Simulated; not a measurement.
# BaLiF₃: valence photoemission at four photon energies

BaLiF₃, cubic, space group Pm3̄m (No. 221), with a = 3.989 Å. Calculated with the LDA functional (a plane-wave cutoff of 420 eV and 8 × 8 × 8 k-points); the density of states was taken on 10 × 10 × 10 k-points. Each shell's density of states is weighted with its atomic cross section and broadened (Gaussian of 0.1 eV, Lorentzian of 0.05 eV growing by 0.03 eV per eV of depth).

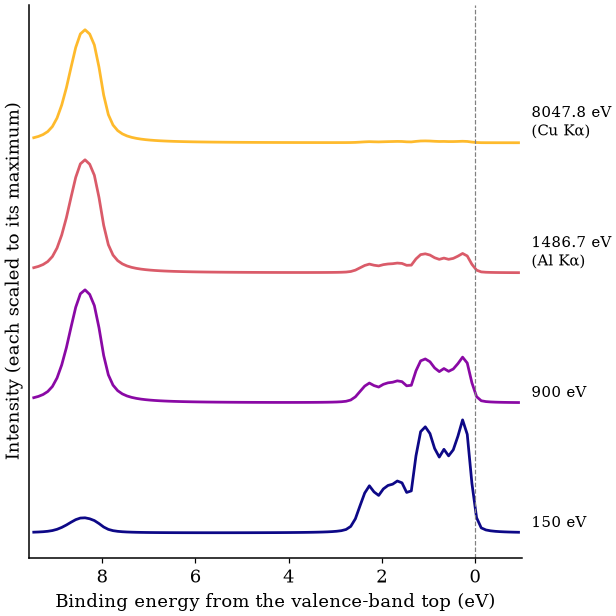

Shares of the plotted intensity:

| photon energy | Ba 5p (%) | F 2p (%) |
| --- | --- | --- |
| 150 eV | 5 | 94 |
| 900 eV | 56 | 41 |
| 1486.7 eV (Al Kα) | 75 | 22 |
| 8047.8 eV (Cu Kα) | 96 | 2 |

Ba 5p gives 5 % of the plotted intensity at 150 eV and 96 % at 8047.8 eV. Another strong line lies outside the plot: F 2s at 19.1 eV (with 900 and 1486.7 eV photons).

Kohn–Sham levels stand in for ionisation energies here, which is an approximation. Spin–orbit coupling is left out; it splits the Ba 5p level in two, over 1 eV apart. Whether BaLiF₃ takes this structure at room conditions isn't tested here.

Run time: 6.1 s on 4 threads of Arm Neoverse N1, shared host (SCF, bands and DOS, LDA, BaLiF3, 5 atoms, k-mesh 8×8×8, cutoff 420 eV, dense mesh 10×10×10).
